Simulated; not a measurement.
## Si$_{16}$C$_{17}$: nudged elastic band (part 1 of 3)

Si$_{16}$C$_{17}$ (defect cell, 33 atoms in the cell), computed with DFT PBE, scalar-relativistic, plane waves, PAW, no spin polarisation.

The structure derives from an entry of the Crystallography Open Database.

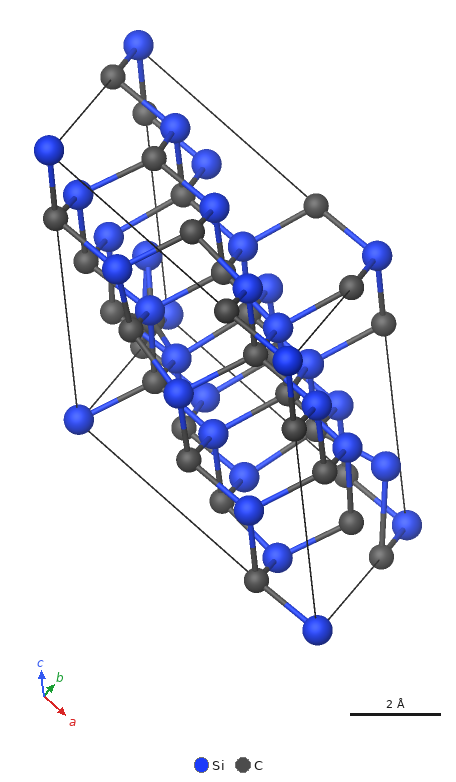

Figure 1. The starting structure (ball-and-stick view of the cell of the calculation, seen slightly off an axis). An atom can appear more than once, as a periodic image.

## Input file
```yaml
crystal:
  lattice:
    - [4.37973518, 4.37973518, -4.37973518]
    - [-4.37973518, -4.37973518, -4.37973518]
    - [-4.37973518, 4.37973518, 4.37973518]
  atoms:
    - { symbol: Si, position: [0.2537439835, 0.4975869636, 0.2407265025] }
    - { symbol: Si, position: [0.5025307019, 0.2501074228, 0.2514401143] }
    - { symbol: Si, position: [0.7430197054, 0.0064878637, 0.250714736] }
    - { symbol: Si, position: [0.7450495925, 0.490345797, 0.7418140135] }
    - { symbol: Si, position: [-0.0002665894, 0.5025634516, 0.4915659173] }
    - { symbol: Si, position: [0.2603240432, 0.2739369658, 0.5120851648] }
    - { symbol: Si, position: [0.4846330114, -0.0110616948, 0.489857103] }
    - { symbol: Si, position: [0.7476787663, 0.7509503224, 0.507882796] }
    - { symbol: Si, position: [1.0114757371, 0.8376771324, 0.3000692974] }
    - { symbol: Si, position: [0.5073928575, 0.4982429331, -0.001548422] }
    - { symbol: Si, position: [0.7444115982, 0.2345317814, -0.0128124868] }
    - { symbol: Si, position: [-0.0006565507, 0.2464466599, 0.747776141] }
    - { symbol: Si, position: [0.2543219049, 1.0072479989, 0.763867937] }
    - { symbol: Si, position: [0.5009333743, 0.7514550666, 0.7503636637] }
    - { symbol: Si, position: [0.0026720836, -0.0001074228, 0.011714257] }
    - { symbol: Si, position: [0.2522687208, 0.7406912431, 4.59945e-05] }
    - { symbol: C, position: [0.256684396, 0.4891300684, -0.0112361006] }
    - { symbol: C, position: [0.5078451443, 0.2520789187, 0.0058407123] }
    - { symbol: C, position: [0.7478594134, -0.0063726913, 9.7171e-05] }
    - { symbol: C, position: [0.7514347979, 0.5008114537, 0.4982033633] }
    - { symbol: C, position: [-0.0048314538, 0.4689064926, 0.2232328457] }
    - { symbol: C, position: [0.257310214, 0.2501484949, 0.2545901424] }
    - { symbol: C, position: [0.4935881225, -0.0020090501, 0.2469444879] }
    - { symbol: C, position: [0.7424657055, 0.7586537397, 0.2582417795] }
    - { symbol: C, position: [-0.0031366991, 0.7249038099, -0.0033554794] }
    - { symbol: C, position: [0.5101184301, 0.5115343978, 0.7562328943] }
    - { symbol: C, position: [0.7442513028, 0.2401690608, 0.7399495572] }
    - { symbol: C, position: [-0.0013304661, 0.253434433, 0.497587306] }
    - { symbol: C, position: [0.2701982589, 0.0444751416, 0.5367369646] }
    - { symbol: C, position: [0.4967185754, 0.7469382902, 0.4999540055] }
    - { symbol: C, position: [-0.0002554074, -0.0034458364, 0.7579833299] }
    - { symbol: C, position: [0.2502554074, 0.7509352538, 0.7467553707] }
    - { symbol: C, position: [0.0844415859, 0.6604015904, 0.1861709316] }
basis:
  ecutwfc: 420
  xc_grid: 2
kpoints:
  mp_grid: { grid: [2, 2, 2], shift: [0.5, 0.5, 0.5] }
hamiltonian:
  xc: pbe
scf:
  occupations: { method: gaussian, width: 0.02 }
output:
  forces: true
neb:
  images: 5
  f_tol: 0.05
  max_iterations: 70
  order_check: false
  final_atoms:
    - { symbol: Si, position: [0.263017481, 0.5068604611, 0.2592734975] }
    - { symbol: Si, position: [0.5010905876, 0.2486673084, 0.2485598857] }
    - { symbol: Si, position: [0.7423049694, 0.0057731277, 0.249285264] }
    - { symbol: Si, position: [0.7404539679, 0.4933800619, 0.736132063] }
    - { symbol: Si, position: [0.007224085, 0.4973442682, 0.5128124868] }
    - { symbol: Si, position: [0.2409578266, 0.2381783202, 0.488285743] }
    - { symbol: Si, position: [0.5022227263, -0.0093547513, 0.4999540055] }
    - { symbol: Si, position: [0.7589412796, 0.7497913551, 0.501548422] }
    - { symbol: Si, position: [0.9614064397, 0.787607835, 0.1999307026] }
    - { symbol: Si, position: [0.4897959703, 0.4930675264, -0.007882796] }
    - { symbol: Si, position: [0.7581674933, 0.2609975343, 0.0084340827] }
    - { symbol: Si, position: [0.0005697106, 0.2510914029, 0.7496363363] }
    - { symbol: Si, position: [0.2532355789, 0.9985317834, 0.7581859865] }
    - { symbol: Si, position: [0.5015673083, 0.7486705189, 0.752223859] }
    - { symbol: Si, position: [-0.0017611216, 0.011851801, -0.0120851648] }
    - { symbol: Si, position: [0.2447759084, 0.7490812022, 0.010142897] }
    - { symbol: C, position: [0.2467645699, 0.4969842846, 4.59945e-05] }
    - { symbol: C, position: [0.5032314346, 0.2526080904, 0.0017966367] }
    - { symbol: C, position: [0.7510822279, 0.005847127, 0.002412694] }
    - { symbol: C, position: [0.752004432, 0.4962382064, 0.4941592877] }
    - { symbol: C, position: [0.0219357005, 0.4956736469, 0.2767671543] }
    - { symbol: C, position: [0.2527200716, 0.2455583525, 0.2454098576] }
    - { symbol: C, position: [0.4966436346, 0.0010464619, 0.2530555121] }
    - { symbol: C, position: [0.734223926, 0.7504119602, 0.2417582205] }
    - { symbol: C, position: [-0.0165387057, 0.757738177, -0.0367369646] }
    - { symbol: C, position: [0.4917612627, 0.4885708337, 0.7420166701] }
    - { symbol: C, position: [0.7535000367, 0.254179883, 0.7532446293] }
    - { symbol: C, position: [-0.0022377576, 0.2435301378, 0.499902829] }
    - { symbol: C, position: [0.2502187803, -0.0217407108, 0.5033554794] }
    - { symbol: C, position: [0.5179204966, 0.750366169, 0.5112361006] }
    - { symbol: C, position: [0.0038855359, 0.0053015036, 0.7437671057] }
    - { symbol: C, position: [0.2543017456, 0.7502195035, 0.7600504428] }
    - { symbol: C, position: [0.1482706543, 0.7242306587, 0.3138290684] }
```

Hardware: 4 threads of Arm Neoverse V2, 24 GiB of memory available, shared host.

Launch command:
```bash
dft run input.yaml --threads 4 --pin off --max-ram 10240MiB --backend cpu --events-out ev --progress --plain --runs-dir out
```

## Output
```
Warning: neb: disabling space-group detection — the band's intermediate images generally break the endpoint symmetry, so no spatial operation reduces the k-mesh or symmetrises the density, except that a semilocal band can use its path's symmetry ahead of convergence; time reversal is kept, so that k and −k are solved as one point where they differ and the mesh holds both, and exact exchange and, on two spinor components, a DFT+U term hold to it where the run has them: on two components no moment then forms, and a state that bears one, which a typed moment (crystal.atoms[].spin; refused beside efield: under a hybrid functional) reaches, can lie lower, under hf by electronvolts; crystal.symmetry.detect: false (a key that needs symmetry detection or time reversal refuses this as the deck is read) with time_reversal: false beside it drops time reversal too
Engine: dft, aarch64-unknown-linux-gnu
Pseudopotentials: kind: paw
Pseudopotential: Si, paw, valence charge 4, recommended cutoff 420 eV (normal), Si.paw
Pseudopotential: C, paw, valence charge 4, recommended cutoff 420 eV (normal), C.paw
Functional definition: PBE
  parameter kappa = 0.804
  parameter beta = 0.06672455060314922
  exchange = pbe_x(kappa = kappa, mu = beta*pi^2/3)
  correlation = pbe_c(beta = beta)
parallel-image band execution: 4 concurrent image workers
NEB image 0
Crystal: 33 atoms, lattice volume = 336.050 Å³
Basis set: ecut = 420 eV, 6603 PW (Γ), exchange–correlation on 108×108×108 points (8 copies of the dense FFT grid, shifted against one another)
Bands: 99, of which v1, the nominal top of the filled ones, is band 66 counted from 1 (65 counted from 0)
Symmetry: 1 space group operations
k-points: 4 of 8 (time reversal used)
Non-local potential: Si, projectors of the file, l = 0: 2, l = 1: 2, l = 2: 2
Non-local potential: C, projectors of the file, l = 0: 2, l = 1: 2, l = 2: 1
PAW form: soft (Blöchl's): semilocal exchange-correlation on the pseudo side does not see the compensation charge
PAW one-centre angular grid: Si, 110 points (default); XC on 64 Gauss nodes
PAW one-centre angular grid: C, 110 points (default); XC on 64 Gauss nodes
Initial density: superposition of atomic densities (neutral atoms: chi_scale 0, normalization atom), corrected by the library's trained network
Initial wavefunctions: pseudopotential atomic-orbital guess
Functional: x = pbe(κ = 0.804, μ = 0.2195149727645171), c = pbe(β = 0.06672455060314922)
SCF iter   1: F=—  HF=-14438.496078 eV  |F-HF|=—  |Δ(HF+E_count)|=         —  Δρ=6.39e-3  dr2=2.09e-1  ethr=1.77e-3  ⟨swp⟩=6.0  Hψ=1816  notcnv=0  defer=48
preconditioner: auto → Resta (q_TF=auto, 2.335 Å⁻¹)  ε∞=4.8  [insulator: Δε(μ)=1.171 eV  Ē_g=11.881 eV  σ=0.020 eV  W_gap=1.00  n_scr=78 (ndim 8)  ℏωp=23.3 eV  f_vac=0.000  D(μ)=0.00/eV (n_scr^D=0)  ε∞_Penn≈4.8]
SCF iter   2: F=—  HF=-14438.451659 eV  |F-HF|=—  |Δ(HF+E_count)|=   4.44e-2  Δρ=3.12e-3  dr2=3.22e-2  ethr=1.58e-4  ⟨swp⟩=3.0  Hψ=687  notcnv=0  defer=110
SCF iter   3: F=—  HF=-14438.444739 eV  |F-HF|=—  |Δ(HF+E_count)|=   6.92e-3  Δρ=1.03e-3  dr2=4.02e-3  ethr=2.44e-5  ⟨swp⟩=2.0  Hψ=504  notcnv=0  defer=112
SCF iter   4: F=—  HF=-14438.444123 eV  |F-HF|=—  |Δ(HF+E_count)|=   6.16e-4  Δρ=2.32e-4  dr2=1.80e-4  ethr=3.05e-6  ⟨swp⟩=2.0  Hψ=500  notcnv=0  defer=112
SCF iter   5: F=—  HF=-14438.444144 eV  |F-HF|=—  |Δ(HF+E_count)|=   2.07e-5  Δρ=7.79e-5  dr2=1.89e-5  ethr=1.37e-7  ⟨swp⟩=2.0  Hψ=548  notcnv=0  defer=112
SCF iter   6: F=—  HF=-14438.444071 eV  |F-HF|=—  |Δ(HF+E_count)|=   7.31e-5  Δρ=1.92e-5  dr2=1.12e-6  ethr=1.43e-8  ⟨swp⟩=2.0  Hψ=574  notcnv=0  defer=112
SCF iter   7: F=—  HF=-14438.444071 eV  |F-HF|=—  |Δ(HF+E_count)|=   4.15e-7  Δρ=5.33e-6  dr2=1.06e-7  ethr=7.58e-11  ⟨swp⟩=5.0  Hψ=1350  notcnv=0
SCF iter   8: F=-14438.444071 eV  HF=-14438.444071 eV  |F-HF|=2.93e-10  |Δ(HF+E_count)|=   1.10e-8  Δρ=1.40e-6  dr2=6.72e-9  ethr=7.58e-11  ⟨swp⟩=4.0  Hψ=1151  notcnv=0
SCF 1 converged in 8 iterations: F = -14438.444071 eV  dr2 = 6.72e-9
  greatest PAW one-centre occupation: 0.659 electrons in one spin orbital (limit 2), on the C atom at site 28 (counted from 0), in its partial waves of l = 0
NSCF: frozen V_eff on 4 k-points
NEB image 6
SCF iter   1: F=—  HF=-14438.496395 eV  |F-HF|=—  |Δ(HF+E_count)|=         —  Δρ=6.39e-3  dr2=2.08e-1  ethr=1.77e-3  ⟨swp⟩=6.0  Hψ=1824  notcnv=0  defer=48
SCF iter   2: F=—  HF=-14438.451674 eV  |F-HF|=—  |Δ(HF+E_count)|=   4.47e-2  Δρ=3.12e-3  dr2=3.22e-2  ethr=1.58e-4  ⟨swp⟩=3.0  Hψ=687  notcnv=0  defer=109
SCF iter   3: F=—  HF=-14438.444753 eV  |F-HF|=—  |Δ(HF+E_count)|=   6.92e-3  Δρ=1.03e-3  dr2=4.02e-3  ethr=2.44e-5  ⟨swp⟩=2.0  Hψ=504  notcnv=0  defer=112
SCF iter   4: F=—  HF=-14438.444141 eV  |F-HF|=—  |Δ(HF+E_count)|=   6.12e-4  Δρ=2.33e-4  dr2=1.82e-4  ethr=3.04e-6  ⟨swp⟩=2.0  Hψ=500  notcnv=0  defer=112
SCF iter   5: F=—  HF=-14438.444163 eV  |F-HF|=—  |Δ(HF+E_count)|=   2.18e-5  Δρ=7.80e-5  dr2=1.88e-5  ethr=1.38e-7  ⟨swp⟩=2.0  Hψ=548  notcnv=0  defer=112
SCF iter   6: F=—  HF=-14438.444071 eV  |F-HF|=—  |Δ(HF+E_count)|=   9.20e-5  Δρ=1.92e-5  dr2=1.13e-6  ethr=1.42e-8  ⟨swp⟩=2.0  Hψ=574  notcnv=0  defer=112
SCF iter   7: F=—  HF=-14438.444071 eV  |F-HF|=—  |Δ(HF+E_count)|=   4.08e-7  Δρ=5.35e-6  dr2=1.07e-7  ethr=7.58e-11  ⟨swp⟩=5.0  Hψ=1347  notcnv=0
SCF iter   8: F=-14438.444071 eV  HF=-14438.444071 eV  |F-HF|=3.49e-10  |Δ(HF+E_count)|=   1.15e-8  Δρ=1.39e-6  dr2=6.73e-9  ethr=7.58e-11  ⟨swp⟩=4.0  Hψ=1151  notcnv=0
SCF 2 converged in 8 iterations: F = -14438.444071 eV  dr2 = 6.73e-9
[... from here on the iterations of each SCF are left out, up to the last one ...]
NSCF: frozen V_eff on 4 k-points
NEB end point (image 0): max|allowed force component| = 9.016e-3 eV/Å (the criterion of neb.relax_end_points is 1.000e-2)
NEB end point (image 6): max|allowed force component| = 9.016e-3 eV/Å (the criterion of neb.relax_end_points is 1.000e-2)
NEB image 1
preconditioner: auto → Resta (q_TF=auto, 2.335 Å⁻¹)  ε∞=4.8  [insulator: Δε(μ)=1.308 eV  Ē_g=11.881 eV  σ=0.020 eV  W_gap=1.00  n_scr=78 (ndim 8)  ℏωp=23.3 eV  f_vac=0.000  D(μ)=0.00/eV (n_scr^D=0)  ε∞_Penn≈4.8]
SCF 3 converged in 7 iterations: F = -14438.177324 eV  dr2 = 9.74e-8
NEB image 2
preconditioner: auto → Resta (q_TF=auto, 2.335 Å⁻¹)  ε∞=4.8  [insulator: Δε(μ)=1.390 eV  Ē_g=11.876 eV  σ=0.020 eV  W_gap=1.00  n_scr=78 (ndim 8)  ℏωp=23.3 eV  f_vac=0.000  D(μ)=0.00/eV (n_scr^D=0)  ε∞_Penn≈4.8]
SCF 4 converged in 8 iterations: F = -14437.680590 eV  dr2 = 9.56e-9
NEB image 3
preconditioner: auto → Resta (q_TF=auto, 2.335 Å⁻¹)  ε∞=4.8  [insulator: Δε(μ)=1.481 eV  Ē_g=11.873 eV  σ=0.020 eV  W_gap=1.00  n_scr=78 (ndim 8)  ℏωp=23.3 eV  f_vac=0.000  D(μ)=0.00/eV (n_scr^D=0)  ε∞_Penn≈4.8]
SCF 5 converged in 8 iterations: F = -14437.435790 eV  dr2 = 3.24e-9
NEB image 4
SCF 6 converged in 8 iterations: F = -14437.680590 eV  dr2 = 9.69e-9
NEB image 5
SCF 7 converged in 7 iterations: F = -14438.177324 eV  dr2 = 9.66e-8
NEB iter   1: max|band force component| = 6.305e0 eV/Å  barrier→ = 1.0083 eV  barrier← = 1.0083 eV  Δτ_max = 0.0942 Å  (54 SCF iters)
NEB image 1
Initial density: handed on by an earlier stage of this run
Initial wavefunctions: those handed on with the density
preconditioner: auto → Resta (q_TF=auto, 2.335 Å⁻¹)  ε∞=4.8  [insulator: Δε(μ)=1.146 eV  Ē_g=11.876 eV  σ=0.020 eV  W_gap=1.00  n_scr=78 (ndim 8)  ℏωp=23.3 eV  f_vac=0.000  D(μ)=0.00/eV (n_scr^D=0)  ε∞_Penn≈4.8]
SCF 8 converged in 7 iterations: F = -14438.337271 eV  dr2 = 1.06e-8
NEB image 2
preconditioner: auto → Resta (q_TF=auto, 2.335 Å⁻¹)  ε∞=4.8  [insulator: Δε(μ)=1.318 eV  Ē_g=11.871 eV  σ=0.020 eV  W_gap=1.00  n_scr=78 (ndim 8)  ℏωp=23.3 eV  f_vac=0.000  D(μ)=0.00/eV (n_scr^D=0)  ε∞_Penn≈4.8]
SCF 9 converged in 7 iterations: F = -14438.229852 eV  dr2 = 5.87e-8
NEB image 3
preconditioner: auto → Resta (q_TF=auto, 2.335 Å⁻¹)  ε∞=4.8  [insulator: Δε(μ)=1.289 eV  Ē_g=11.871 eV  σ=0.020 eV  W_gap=1.00  n_scr=78 (ndim 8)  ℏωp=23.3 eV  f_vac=0.000  D(μ)=0.00/eV (n_scr^D=0)  ε∞_Penn≈4.8]
SCF 10 converged in 7 iterations: F = -14438.219349 eV  dr2 = 4.10e-8
NEB image 4
SCF 11 converged in 7 iterations: F = -14438.229851 eV  dr2 = 5.82e-8
NEB image 5
SCF 12 converged in 7 iterations: F = -14438.337271 eV  dr2 = 1.05e-8
NEB iter   2: max|band force component| = 3.064e0 eV/Å  barrier→ = 0.2247 eV  barrier← = 0.2247 eV  Δτ_max = 0.1602 Å  (35 SCF iters)
[... from here on the SCF iterations and repeated set-up lines of each step are left out, up to the last step ...]
NEB image 1
SCF 13 converged in 7 iterations: F = -14438.407098 eV  dr2 = 1.44e-8
NEB image 2
SCF 14 converged in 7 iterations: F = -14438.571928 eV  dr2 = 6.35e-8
NEB image 3
SCF 15 converged in 7 iterations: F = -14438.711095 eV  dr2 = 7.89e-8
NEB image 4
SCF 16 converged in 7 iterations: F = -14438.571929 eV  dr2 = 6.44e-8
NEB image 5
SCF 17 converged in 7 iterations: F = -14438.407098 eV  dr2 = 1.44e-8
NEB iter   3: max|band force component| = 1.216e0 eV/Å  barrier→ = 0.0370 eV  barrier← = 0.0370 eV  Δτ_max = 0.0962 Å  (35 SCF iters)
NEB image 1
SCF 18 converged in 7 iterations: F = -14438.432367 eV  dr2 = 1.20e-8
NEB image 2
SCF 19 converged in 7 iterations: F = -14438.670499 eV  dr2 = 2.28e-8
NEB image 3
SCF 20 converged in 7 iterations: F = -14438.843465 eV  dr2 = 3.23e-8
NEB image 4
SCF 21 converged in 7 iterations: F = -14438.670499 eV  dr2 = 2.31e-8
NEB image 5
SCF 22 converged in 7 iterations: F = -14438.432366 eV  dr2 = 1.20e-8
NEB iter   4: max|band force component| = 7.189e-1 eV/Å  barrier→ = 0.0117 eV  barrier← = 0.0117 eV  Δτ_max = 0.1086 Å  (35 SCF iters)
NEB image 1
SCF 23 converged in 7 iterations: F = -14438.453968 eV  dr2 = 9.17e-9
NEB image 2
SCF 24 converged in 7 iterations: F = -14438.731546 eV  dr2 = 2.15e-8
NEB image 3
SCF 25 converged in 7 iterations: F = -14438.927005 eV  dr2 = 2.61e-8
NEB image 4
SCF 26 converged in 7 iterations: F = -14438.731545 eV  dr2 = 2.17e-8
NEB image 5
SCF 27 converged in 7 iterations: F = -14438.453968 eV  dr2 = 9.23e-9
NEB iter   5: max|band force component| = 7.582e-1 eV/Å  barrier→ = 0.0000 eV  barrier← = 0.0000 eV  Δτ_max = 0.0476 Å  (35 SCF iters)
NEB image 1
SCF 28 converged in 6 iterations: F = -14438.469987 eV  dr2 = 5.81e-8
NEB image 2
SCF 29 converged in 7 iterations: F = -14438.786795 eV  dr2 = 2.25e-8
NEB image 3
SCF 30 converged in 7 iterations: F = -14438.947213 eV  dr2 = 6.31e-9
NEB image 4
SCF 31 converged in 7 iterations: F = -14438.786795 eV  dr2 = 2.24e-8
NEB image 5
SCF 32 converged in 6 iterations: F = -14438.469987 eV  dr2 = 5.82e-8
NEB iter   6: max|band force component| = 4.686e-1 eV/Å  barrier→ = -0.0259 eV  barrier← = -0.0259 eV  CI = image 5  Δτ_max = 0.0549 Å  (33 SCF iters)
NEB image 1
SCF 33 converged in 5 iterations: F = -14438.472518 eV  dr2 = 7.48e-8
NEB image 2
SCF 34 converged in 6 iterations: F = -14438.797700 eV  dr2 = 7.75e-9
NEB image 3
SCF 35 converged in 7 iterations: F = -14438.942498 eV  dr2 = 5.70e-9
NEB image 4
SCF 36 converged in 7 iterations: F = -14438.726250 eV  dr2 = 1.52e-8
NEB image 5
SCF 37 converged in 7 iterations: F = -14438.435032 eV  dr2 = 1.13e-8
NEB iter   7: max|band force component| = 2.677e-1 eV/Å  barrier→ = 0.0090 eV  barrier← = 0.0090 eV  CI = image 5  Δτ_max = 0.0703 Å  (32 SCF iters)
NEB image 1
SCF 38 converged in 5 iterations: F = -14438.469897 eV  dr2 = 5.49e-8
NEB image 2
SCF 39 converged in 6 iterations: F = -14438.791970 eV  dr2 = 5.10e-9
NEB image 3
SCF 40 converged in 7 iterations: F = -14438.905953 eV  dr2 = 1.91e-8
NEB image 4
SCF 41 converged in 7 iterations: F = -14438.623936 eV  dr2 = 3.26e-8
NEB image 5
SCF 42 converged in 7 iterations: F = -14438.420146 eV  dr2 = 9.16e-9
NEB iter   8: max|band force component| = 3.399e-1 eV/Å  barrier→ = 0.0239 eV  barrier← = 0.0239 eV  CI = image 5  Δτ_max = 0.0191 Å  (32 SCF iters)
NEB image 1
SCF 43 converged in 5 iterations: F = -14438.472300 eV  dr2 = 1.27e-8
NEB image 2
SCF 44 converged in 5 iterations: F = -14438.798964 eV  dr2 = 2.70e-8
NEB image 3
SCF 45 converged in 6 iterations: F = -14438.914646 eV  dr2 = 2.33e-8
NEB image 4
SCF 46 converged in 5 iterations: F = -14438.630625 eV  dr2 = 9.87e-8
```
